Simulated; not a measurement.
# Zone-centre vibrations of La₂O₃

La₂O₃ in the trigonal space group P3̄m1, with a = 3.941 Å and c = 6.188 Å. Zone-centre modes computed with PBE by linear response (a plane-wave cutoff of 420 eV and 6 × 6 × 4 k-points), at the computed lattice constants. Each line is drawn with a width of 6 cm⁻¹, chosen for the plot; the lines are those of transverse modes, and the longitudinal ones of polar modes lie higher.

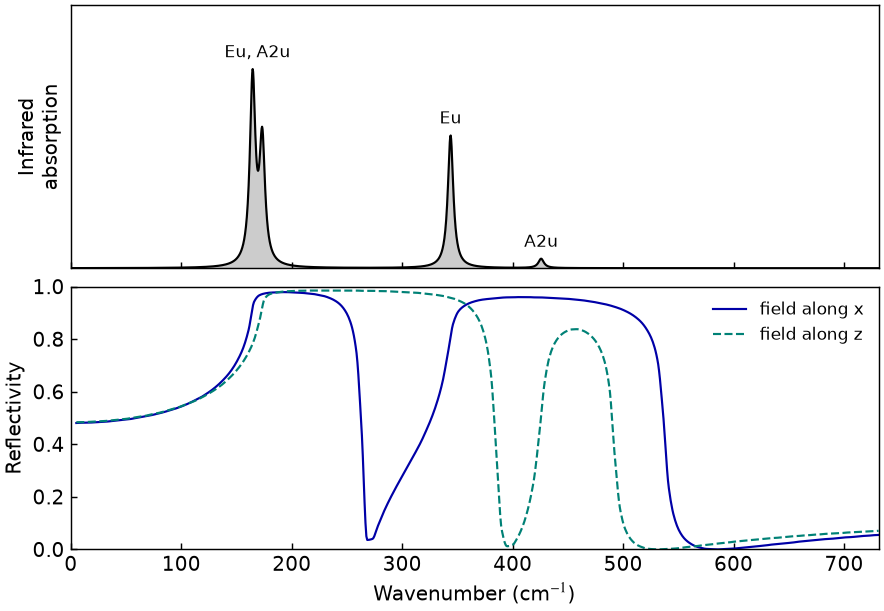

The primitive cell has five atoms, so there are 12 optical modes at the zone centre; they fall on eight frequencies. The strongest infrared line is the Eu one at 164.6 cm⁻¹. With the field along x more than 80 % of the light is reflected from about 160 to 255 cm⁻¹ and from about 345 to 525 cm⁻¹: reststrahlen bands. The reflectivity treats each mode as an oscillator whose damping is assumed to be 2 % of its frequency.

| frequency (cm⁻¹) | modes | symmetry | infrared (strongest = 100) |
| --- | --- | --- | --- |
| 97.4 | 2 | Eg | 0 |
| 164.6 | 2 | Eu | 100 |
| 173.3 | 1 | A2u | 65 |
| 180.5 | 1 | A1g | 0 |
| 343.8 | 2 | Eu | 71 |
| 379.0 | 2 | Eg | 0 |
| 381.0 | 1 | A1g | 0 |
| 425.8 | 1 | A2u | 5.0 |

The run (DFPT phonons, PBE, La2O3, 5 atoms, k-mesh 6×6×4, cutoff 420 eV) took 1.9 min on 4 threads of Arm Neoverse N1, shared host.
